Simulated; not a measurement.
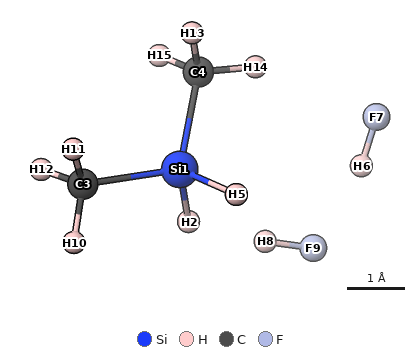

Fig. 1: The structure (ball-and-stick view, seen at a tilt; atoms are numbered from 1 in the order of the input).

**Single-point calculation, with input and output: C2H10F2Si**

C2H10F2Si, computed with RKS PBE0-D4/def2-TZVPP.

The geometry is the reactant side of a reaction. The reaction was set up to form Si1–F7, H6–F9 and H2–H8 and to break Si1–H2, H6–F7 and H8–F9 (atoms counted from 1 in the order of the input); sticks are drawn by distance alone. The geometry comes from this level: PBE0-D4/def2-TZVP.

## The program's output
```
Functional definition: PBE0
  name "PBE0"
  cite "Adamo & Barone, J. Chem. Phys. 110, 6158 (1999) doi:10.1063/1.478522"
  cite "Perdew, Burke & Ernzerhof, Phys. Rev. Lett. 77, 3865 (1996) doi:10.1103/PhysRevLett.77.3865"
  parent pbe
  parameter a = 0.25
  parameter kappa = 0.804
  parameter beta = 0.06672455060314922
  exchange = (1 - a)*pbe_x(kappa = kappa, mu = beta*pi^2/3) + a*exact_x
  correlation = pbe_c(beta = beta)
1553 factors; their error is unknown
mean field evaluation 1: about -15530.7358 eV, gradient 7.6e1 eV
mean field evaluation 2: about -15526.2364 eV, gradient 8.7e1 eV
mean field evaluation 4: about -15541.8008 eV, gradient 3.1e0 eV
mean field evaluation 8: about -15541.8480 eV, gradient 5.1e-2 eV
mean field evaluation 16: about -15541.8480 eV, gradient 4.3e-5 eV
mean field -15541.84798382 eV, -571.1523787625 hartree, gradient 4.3e-5 eV, S^2 0.000000; 0 other end points of the search recorded, 0 dependent functions left out
reference -15541.84801645 eV, -571.1523799616 hartree; 27, 27 occupied and 279, 279 virtual orbitals, 1553 factors
Total energy: -15542.04078763 eV, -571.1594641716 hartree
```

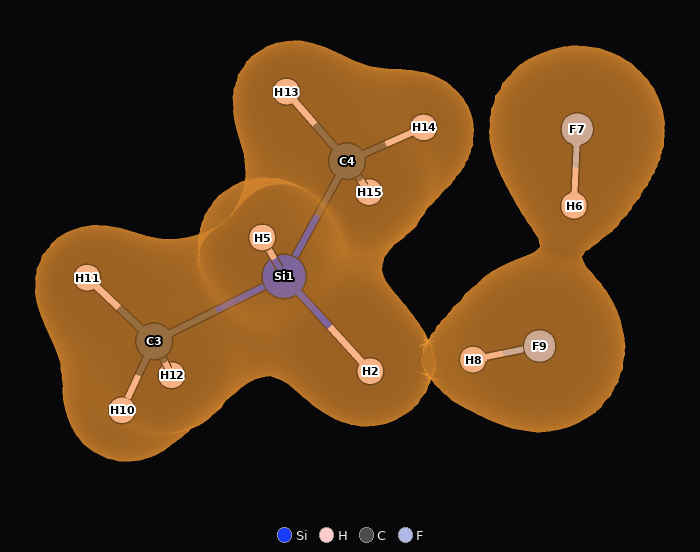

Fig. 2: Isosurface of the total electron density at 0.2 e/Å³ (orange), seen at a tilt. At this value the surface is in one piece. On the grid the lowest density along these lines, outside the cores, is 0.25 e/Å³ (F···H, 1.71 Å), 0.84 e/Å³ (C–Si, 1.86 Å), 2.4 e/Å³ (F–H, 0.93 Å) and 1.9 e/Å³ (C–H, 1.09 Å).

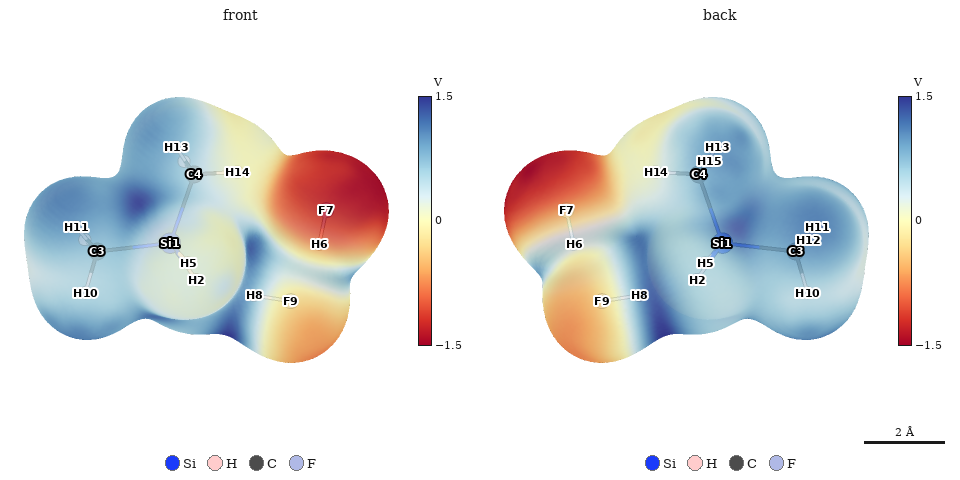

Fig. 3: The molecular electrostatic potential painted on the density surface at 0.002 e/bohr³, seen at a tilt and from behind; red is negative and blue positive.

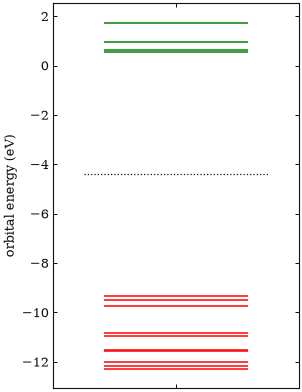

Fig. 4: Orbital energies near the frontier; the dotted line parts filled from empty levels, and levels within 0.02 eV of each other stand side by side. Highest filled −9.31 eV, lowest empty 0.56 eV, 9.87 eV apart.

The run was set up as follows.

## Input
```yaml
crystal:
  periodic: [false, false, false]
  atoms:
    - {symbol: Si, position_ang: [-0.647076, -0.067358, -0.033041]}
    - {symbol: H, position_ang: [-0.144172, 0.254146, 1.358205]}
    - {symbol: C, position_ang: [-2.079918, -1.241217, 0.186985]}
    - {symbol: C, position_ang: [0.762051, -0.774793, -1.020158]}
    - {symbol: H, position_ang: [-1.107071, 1.229048, -0.598109]}
    - {symbol: H, position_ang: [2.341426, 2.189301, 0.305897]}
    - {symbol: F, position_ang: [2.745649, 2.030211, -0.520379]}
    - {symbol: H, position_ang: [0.742780, 1.454214, 1.612242]}
    - {symbol: F, position_ang: [1.369451, 2.150259, 1.713941]}
    - {symbol: H, position_ang: [-2.865830, -0.795325, 0.800053]}
    - {symbol: H, position_ang: [-2.512371, -1.495674, -0.784079]}
    - {symbol: H, position_ang: [-1.756167, -2.168094, 0.665865]}
    - {symbol: H, position_ang: [0.426417, -1.024867, -2.029974]}
    - {symbol: H, position_ang: [1.578704, -0.053638, -1.101719]}
    - {symbol: H, position_ang: [1.146327, -1.686113, -0.555729]}
basis:
  gaussian: {orbitals: def2-TZVPP}
hamiltonian: {xc: pbe0, dispersion: d4}
output: {orbitals: {seedname: orbitals}}
```

Launch command:
```bash
dft run in.yaml --threads 8 --pin off --events-out ev --progress --plain --max-ram 19148MiB
```

## Results in brief

| quantity | value |
| --- | --- |
| outcome | converged |
| total energy | −15542.0408 eV |
| mean-field energy | −15541.8480 eV |
| dispersion energy | −0.1928 eV |
| SCF solution under orbital rotations | stable |
| HOMO | −9.31 eV |
| LUMO | 0.56 eV |
| hardware | 8 threads of Arm Neoverse N1, 23 GiB of memory available, shared host |
| wall time | 3.3 s (CPU time 23 s) |
| peak memory | 0.82 GiB |
